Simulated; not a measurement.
## C4H13AlO: molecular dynamics (part 1 of 3)

The run: molecular dynamics of C4H13AlO. Method and program: RKS r2SCAN/def2-SVP.

The geometry comes from this level: PBE0-D4/def2-TZVP.

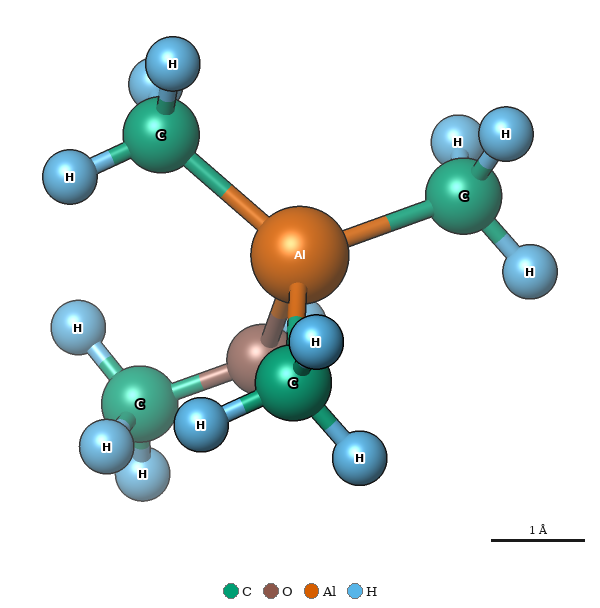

**Figure 1.** The starting structure (ball-and-stick view, seen at a tilt). Sticks mark near contacts. Bond lengths as drawn: Al–C 1.97 to 1.98 Å, Al–O 2.02 Å, C–H 1.09 to 1.10 Å, C–O 1.43 Å and H–O 0.96 Å.

## Summary

| quantity | value |
| --- | --- |
| outcome | finished |
| mean temperature over the second half | 750 K |
| trajectory | 50 steps, 25 fs |
| ensemble | nvt_nose_hoover |
| temperature in the input | 1500 K |
| time step | 0.5 fs |
| potential energy (last step) | −12991.9998 eV |
| SCF solution under orbital rotations (last step) | stable |
| largest force (length of the vector) (last step) | 4.601 eV/Å |
| dipole moment (last step) | 4.76 D |
| hardware | 4 threads of AMD EPYC, 15 GiB of memory available, shared host |
| wall time | 70 s (CPU time 4.4 min) |
| peak memory | 0.27 GiB |

So short a trajectory is not equilibrated. The temperature stays far from the 1500 K of the thermostat over the second half: the run isn't equilibrated.

## The input
```yaml
crystal:
  periodic: [false, false, false]
  atoms:
    - {symbol: C, position_ang: [0.733678, 2.094893, -0.797554]}
    - {symbol: O, position_ang: [0.972206, 0.684797, -0.804143]}
    - {symbol: Al, position_ang: [-0.241172, -0.591628, 0.179753]}
    - {symbol: C, position_ang: [1.007497, -2.124609, 0.131576]}
    - {symbol: C, position_ang: [-1.809225, -0.595340, -1.016177]}
    - {symbol: C, position_ang: [-0.438379, 0.341790, 1.913838]}
    - {symbol: H, position_ang: [1.362134, 2.579364, -1.545771]}
    - {symbol: H, position_ang: [-0.313073, 2.230192, -1.060972]}
    - {symbol: H, position_ang: [0.916498, 2.515980, 0.192388]}
    - {symbol: H, position_ang: [1.896100, 0.490730, -0.617349]}
    - {symbol: H, position_ang: [1.252011, -2.443782, -0.887641]}
    - {symbol: H, position_ang: [0.565935, -2.995732, 0.628939]}
    - {symbol: H, position_ang: [1.953255, -1.932548, 0.653497]}
    - {symbol: H, position_ang: [-1.558529, -0.911616, -2.034134]}
    - {symbol: H, position_ang: [-2.572901, -1.291281, -0.650106]}
    - {symbol: H, position_ang: [-2.300431, 0.381814, -1.087693]}
    - {symbol: H, position_ang: [0.521216, 0.553025, 2.400573]}
    - {symbol: H, position_ang: [-0.984188, 1.289245, 1.839989]}
    - {symbol: H, position_ang: [-1.004630, -0.279894, 2.617291]}
basis:
  gaussian: {orbitals: def2-SVP}
hamiltonian: {xc: {name: r2SCAN}}
md: {timestep: 0.5 fs, n_steps: 50, ensemble: nvt_nose_hoover, temperature: 1500, initial_velocities: maxwell_boltzmann, seed: 289}
```

Command:
```bash
dft run in.yaml --threads 4 --pin off --events-out ev --progress --plain --max-ram 11315MiB
```

## Log
```
Functional definition: r2SCAN
  name "r2SCAN"
  cite "Furness, Kaplan, Ning, Perdew & Sun, J. Phys. Chem. Lett. 11, 8208 (2020) doi:10.1021/acs.jpclett.0c02405"
  cite "Furness, Kaplan, Ning, Perdew & Sun, J. Phys. Chem. Lett. 11, 9248 (2020) doi:10.1021/acs.jpclett.0c03077"
  parent r2scan
  parameter k0 = 0.174
  parameter k1 = 0.065
  parameter a1 = 4.9479
  exchange = r2scan_x(k0 = k0, k1 = k1, a1 = a1)
  correlation = r2scan_c
1722 factors; their error is unknown
mean field evaluation 1: about -12973.2827 eV, gradient 9.2e1 eV
mean field evaluation 2: about -12960.6676 eV, gradient 1.1e2 eV
mean field evaluation 4: about -12993.5921 eV, gradient 6.3e0 eV
mean field evaluation 8: about -12993.6760 eV, gradient 9.5e-2 eV
mean field evaluation 16: about -12993.6097 eV, gradient 3.3e-5 eV
mean field -12993.60971966 eV, -477.5063498126 hartree, gradient 3.3e-5 eV, S^2 0.000000; 0 other end points of the search recorded, 0 dependent functions left out
the calculation of the forces begins
reference -12993.60973253 eV, -477.5063502854 hartree; 29, 29 occupied and 124, 124 virtual orbitals, 1722 factors
md step     0: t =     0.00 fs  T =  1500.0 K  F+E_penalty+E_count = -12993.60971966 eV  E_kin = 3.296130 eV  conserved = -12990.31358969 eV  (27 SCF iters)
these checks for a lower state are left out or cut short: starts, cluster_reference, orbital_swaps, neighbouring_geometries, increment
1722 factors; their error is unknown
mean field -12993.49017525 eV, -477.5019566364 hartree, gradient 2.0e-5 eV, S^2 0.000000; 0 other end points of the search recorded, 0 dependent functions left out
the calculation of the forces begins
reference -12993.49018806 eV, -477.5019571072 hartree; 29, 29 occupied and 124, 124 virtual orbitals, 1722 factors
md step     1: t =     0.50 fs  T =  1446.3 K  F+E_penalty+E_count = -12993.49017525 eV  E_kin = 3.178117 eV  conserved = -12990.31205858 eV  (29 SCF iters)
[... from here on the SCF iterations and repeated set-up lines of each step are left out, up to the last step ...]
md step     2: t =     1.00 fs  T =  1316.3 K  F+E_penalty+E_count = -12993.19851765 eV  E_kin = 2.892484 eV  conserved = -12990.30604128 eV  (29 SCF iters)
md step     3: t =     1.50 fs  T =  1153.1 K  F+E_penalty+E_count = -12992.83165471 eV  E_kin = 2.533932 eV  conserved = -12990.29775368 eV  (29 SCF iters)
md step     4: t =     2.00 fs  T =  1013.2 K  F+E_penalty+E_count = -12992.51807105 eV  E_kin = 2.226390 eV  conserved = -12990.29175844 eV  (29 SCF iters)
md step     5: t =     2.50 fs  T =   936.5 K  F+E_penalty+E_count = -12992.34948842 eV  E_kin = 2.057953 eV  conserved = -12990.29168988 eV  (29 SCF iters)
md step     6: t =     3.00 fs  T =   924.9 K  F+E_penalty+E_count = -12992.32858371 eV  E_kin = 2.032304 eV  conserved = -12990.29654553 eV  (29 SCF iters)
md step     7: t =     3.50 fs  T =   947.1 K  F+E_penalty+E_count = -12992.38267084 eV  E_kin = 2.081116 eV  conserved = -12990.30197211 eV  (29 SCF iters)
md step     8: t =     4.00 fs  T =   965.6 K  F+E_penalty+E_count = -12992.42594575 eV  E_kin = 2.121776 eV  conserved = -12990.30478127 eV  (29 SCF iters)
md step     9: t =     4.50 fs  T =   957.7 K  F+E_penalty+E_count = -12992.40847001 eV  E_kin = 2.104576 eV  conserved = -12990.30473793 eV  (29 SCF iters)
md step    10: t =     5.00 fs  T =   919.9 K  F+E_penalty+E_count = -12992.32342963 eV  E_kin = 2.021314 eV  conserved = -12990.30322367 eV  (29 SCF iters)
md step    11: t =     5.50 fs  T =   859.6 K  F+E_penalty+E_count = -12992.18897831 eV  E_kin = 1.888818 eV  conserved = -12990.30155635 eV  (29 SCF iters)
md step    12: t =     6.00 fs  T =   787.4 K  F+E_penalty+E_count = -12992.02879300 eV  E_kin = 1.730160 eV  conserved = -12990.30033425 eV  (29 SCF iters)
md step    13: t =     6.50 fs  T =   712.2 K  F+E_penalty+E_count = -12991.86244727 eV  E_kin = 1.565008 eV  conserved = -12990.29945817 eV  (29 SCF iters)
md step    14: t =     7.00 fs  T =   641.7 K  F+E_penalty+E_count = -12991.70607938 eV  E_kin = 1.409982 eV  conserved = -12990.29844181 eV  (29 SCF iters)
md step    15: t =     7.50 fs  T =   584.6 K  F+E_penalty+E_count = -12991.57880730 eV  E_kin = 1.284614 eV  conserved = -12990.29687111 eV  (31 SCF iters)
md step    16: t =     8.00 fs  T =   553.3 K  F+E_penalty+E_count = -12991.50779682 eV  E_kin = 1.215878 eV  conserved = -12990.29494506 eV  (31 SCF iters)
md step    17: t =     8.50 fs  T =   561.5 K  F+E_penalty+E_count = -12991.52419867 eV  E_kin = 1.233907 eV  conserved = -12990.29369699 eV  (30 SCF iters)
md step    18: t =     9.00 fs  T =   617.5 K  F+E_penalty+E_count = -12991.64741234 eV  E_kin = 1.356868 eV  conserved = -12990.29439283 eV  (30 SCF iters)
md step    19: t =     9.50 fs  T =   716.2 K  F+E_penalty+E_count = -12991.86684523 eV  E_kin = 1.573833 eV  conserved = -12990.29740363 eV  (30 SCF iters)
md step    20: t =    10.00 fs  T =   837.3 K  F+E_penalty+E_count = -12992.13674901 eV  E_kin = 1.839946 eV  conserved = -12990.30187233 eV  (30 SCF iters)
md step    21: t =    10.50 fs  T =   950.2 K  F+E_penalty+E_count = -12992.38868445 eV  E_kin = 2.088072 eV  conserved = -12990.30650620 eV  (30 SCF iters)
md step    22: t =    11.00 fs  T =  1023.1 K  F+E_penalty+E_count = -12992.55145828 eV  E_kin = 2.248271 eV  conserved = -12990.31002967 eV  (29 SCF iters)
md step    23: t =    11.50 fs  T =  1032.5 K  F+E_penalty+E_count = -12992.57194732 eV  E_kin = 2.268899 eV  conserved = -12990.31091647 eV  (29 SCF iters)
md step    24: t =    12.00 fs  T =   973.7 K  F+E_penalty+E_count = -12992.43859627 eV  E_kin = 2.139619 eV  conserved = -12990.30788193 eV  (29 SCF iters)
md step    25: t =    12.50 fs  T =   867.9 K  F+E_penalty+E_count = -12992.19886854 eV  E_kin = 1.907176 eV  conserved = -12990.30158474 eV  (29 SCF iters)
md step    26: t =    13.00 fs  T =   756.8 K  F+E_penalty+E_count = -12991.94746391 eV  E_kin = 1.662919 eV  conserved = -12990.29534657 eV  (29 SCF iters)
md step    27: t =    13.50 fs  T =   680.8 K  F+E_penalty+E_count = -12991.77729037 eV  E_kin = 1.496047 eV  conserved = -12990.29288898 eV  (29 SCF iters)
md step    28: t =    14.00 fs  T =   657.0 K  F+E_penalty+E_count = -12991.72616365 eV  E_kin = 1.443812 eV  conserved = -12990.29482321 eV  (29 SCF iters)
md step    29: t =    14.50 fs  T =   674.3 K  F+E_penalty+E_count = -12991.76683728 eV  E_kin = 1.481652 eV  conserved = -12990.29852042 eV  (29 SCF iters)
md step    30: t =    15.00 fs  T =   708.0 K  F+E_penalty+E_count = -12991.84284645 eV  E_kin = 1.555825 eV  conserved = -12990.30129605 eV  (29 SCF iters)
md step    31: t =    15.50 fs  T =   737.6 K  F+E_penalty+E_count = -12991.90787229 eV  E_kin = 1.620751 eV  conserved = -12990.30242095 eV  (29 SCF iters)
md step    32: t =    16.00 fs  T =   752.2 K  F+E_penalty+E_count = -12991.93904033 eV  E_kin = 1.652863 eV  conserved = -12990.30257547 eV  (29 SCF iters)
md step    33: t =    16.50 fs  T =   748.2 K  F+E_penalty+E_count = -12991.92923170 eV  E_kin = 1.644172 eV  conserved = -12990.30260606 eV  (29 SCF iters)
md step    34: t =    17.00 fs  T =   724.3 K  F+E_penalty+E_count = -12991.87568967 eV  E_kin = 1.591599 eV  conserved = -12990.30280572 eV  (29 SCF iters)
md step    35: t =    17.50 fs  T =   679.5 K  F+E_penalty+E_count = -12991.77609375 eV  E_kin = 1.493229 eV  conserved = -12990.30273465 eV  (29 SCF iters)
md step    36: t =    18.00 fs  T =   616.5 K  F+E_penalty+E_count = -12991.63511245 eV  E_kin = 1.354617 eV  conserved = -12990.30147116 eV  (30 SCF iters)
md step    37: t =    18.50 fs  T =   546.5 K  F+E_penalty+E_count = -12991.47732366 eV  E_kin = 1.200957 eV  conserved = -12990.29837230 eV  (30 SCF iters)
md step    38: t =    19.00 fs  T =   493.1 K  F+E_penalty+E_count = -12991.35481035 eV  E_kin = 1.083639 eV  conserved = -12990.29413612 eV  (30 SCF iters)
md step    39: t =    19.50 fs  T =   485.7 K  F+E_penalty+E_count = -12991.33451362 eV  E_kin = 1.067328 eV  conserved = -12990.29108913 eV  (31 SCF iters)
md step    40: t =    20.00 fs  T =   544.4 K  F+E_penalty+E_count = -12991.46292772 eV  E_kin = 1.196203 eV  conserved = -12990.29165631 eV  (29 SCF iters)
md step    41: t =    20.50 fs  T =   664.8 K  F+E_penalty+E_count = -12991.73083211 eV  E_kin = 1.460814 eV  conserved = -12990.29619965 eV  (29 SCF iters)
md step    42: t =    21.00 fs  T =   816.2 K  F+E_penalty+E_count = -12992.06839244 eV  E_kin = 1.793471 eV  conserved = -12990.30268089 eV  (29 SCF iters)
md step    43: t =    21.50 fs  T =   954.2 K  F+E_penalty+E_count = -12992.37552075 eV  E_kin = 2.096884 eV  conserved = -12990.30832772 eV  (29 SCF iters)
md step    44: t =    22.00 fs  T =  1039.8 K  F+E_penalty+E_count = -12992.56425131 eV  E_kin = 2.284963 eV  conserved = -12990.31119643 eV  (29 SCF iters)
md step    45: t =    22.50 fs  T =  1052.9 K  F+E_penalty+E_count = -12992.58992482 eV  E_kin = 2.313736 eV  conserved = -12990.31046263 eV  (29 SCF iters)
md step    46: t =    23.00 fs  T =   999.0 K  F+E_penalty+E_count = -12992.46483812 eV  E_kin = 2.195229 eV  conserved = -12990.30623829 eV  (30 SCF iters)
md step    47: t =    23.50 fs  T =   907.7 K  F+E_penalty+E_count = -12992.25565576 eV  E_kin = 1.994650 eV  conserved = -12990.29986048 eV  (30 SCF iters)
md step    48: t =    24.00 fs  T =   822.6 K  F+E_penalty+E_count = -12992.06085714 eV  E_kin = 1.807554 eV  conserved = -12990.29421675 eV  (30 SCF iters)
md step    49: t =    24.50 fs  T =   781.2 K  F+E_penalty+E_count = -12991.96627522 eV  E_kin = 1.716722 eV  conserved = -12990.29241686 eV  (30 SCF iters)
these checks for a lower state are left out or cut short: starts, cluster_reference, orbital_swaps, neighbouring_geometries, increment
1722 factors; their error is unknown
mean field -12991.99977393 eV, -477.4471853982 hartree, gradient 9.8e-6 eV, S^2 0.000000; 0 other end points of the search recorded, 0 dependent functions left out
the calculation of the forces begins
reference -12991.99978665 eV, -477.4471858657 hartree; 29, 29 occupied and 124, 124 virtual orbitals, 1722 factors
1722 factors; their error is unknown
mean field evaluation 416: about -12992.0559 eV, gradient 1.6e0 eV
mean field -12991.99977393 eV, -477.4471853982 hartree, gradient 1.1e-5 eV, S^2 0.000000; 1 other end points of the search recorded, 0 dependent functions left out
the calculation of the forces begins
reference -12991.99978665 eV, -477.4471858657 hartree; 29, 29 occupied and 124, 124 virtual orbitals, 1722 factors
md step    50: t =    25.00 fs  T =   796.2 K  F+E_penalty+E_count = -12991.99977393 eV  E_kin = 1.749535 eV  conserved = -12990.29506429 eV  (31 SCF iters)
```

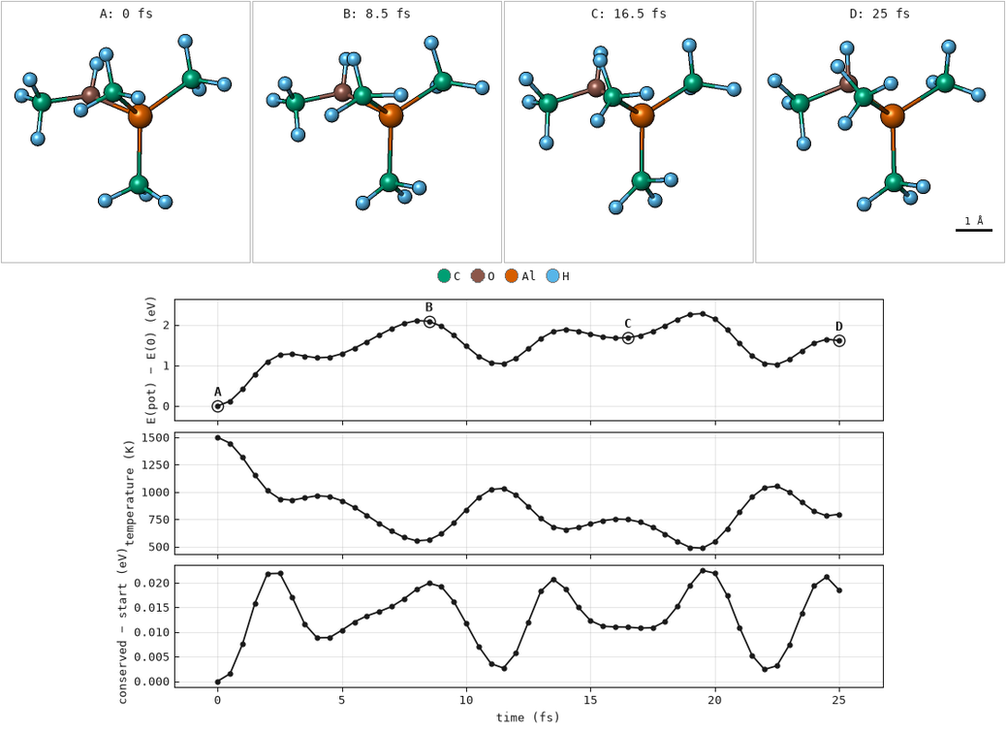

**Figure 2.** Frames of the molecular dynamics (ball-and-stick, seen on its broad side) above the curves, on which the letters mark them. The trajectory kept here has 51 frames over 25 fs. The temperature starts at 1500 K, ranges from 486 to 1500 K and averages 750 K over the second half. The potential energy ends 1.610 eV above its first value. The conserved quantity stays within 0.023 eV. After an unweighted best fit of the last frame on the first, the root-mean-square displacement is 0.42 Å, and H12 has moved furthest (0.72 Å).

```
Total energy: -12991.99978665 eV, -477.4471858657 hartree
Atom 0 at     0.646012     1.990651    -0.810001 Å, force    -0.149553     0.180974    -0.724035 eV/Å
Atom 1 at     1.172992     0.596706    -0.577039 Å, force     0.971364     2.012311     0.625595 eV/Å
Atom 2 at    -0.222728    -0.542572     0.113997 Å, force     0.605550    -0.048131     1.264835 eV/Å
Atom 3 at     0.931100    -2.109466    -0.019837 Å, force     0.535831     3.775669    -0.593229 eV/Å
Atom 4 at    -1.831305    -0.617990    -0.889017 Å, force    -1.584262     0.444202    -0.782008 eV/Å
Atom 5 at    -0.511746     0.463689     1.799911 Å, force     2.383351     1.237800    -0.751070 eV/Å
Atom 6 at     1.192117     2.188707    -1.794740 Å, force    -1.020640     0.680529     1.092280 eV/Å
Atom 7 at    -0.552143     1.911375    -0.987937 Å, force     2.933185     0.071765     0.555889 eV/Å
Atom 8 at     0.925550     2.777483     0.040114 Å, force    -0.605925    -1.859075    -1.604038 eV/Å
Atom 9 at     2.090141     0.645052    -0.145628 Å, force    -1.904426    -0.196220    -0.750811 eV/Å
Atom 10 at     1.443186    -1.875759    -0.955870 Å, force     0.053350    -0.208154    -0.744319 eV/Å
Atom 11 at     0.585144    -3.046038    -0.073685 Å, force    -1.894898    -4.166391    -0.467848 eV/Å
Atom 12 at     1.748041    -2.181646     0.633352 Å, force     1.565038     0.113394     1.748973 eV/Å
Atom 13 at    -1.806299    -1.179811    -1.859251 Å, force    -0.201587     0.762398     0.232278 eV/Å
Atom 14 at    -2.311692    -1.366192    -0.226809 Å, force    -0.208983    -0.046796     0.191165 eV/Å
Atom 15 at    -2.565783     0.278760    -0.849666 Å, force     1.035347    -1.278709    -0.474632 eV/Å
Atom 16 at     0.266377     1.206826     2.182734 Å, force    -0.317125    -0.616051    -0.705060 eV/Å
Atom 17 at    -1.396425     1.035829     1.864597 Å, force    -1.768725     0.632932     0.148074 eV/Å
Atom 18 at    -0.473170    -0.244965     2.572151 Å, force    -0.426890    -1.492446     1.737960 eV/Å
Dipole moment:     0.607309     0.743443    -0.247439 e Å
```
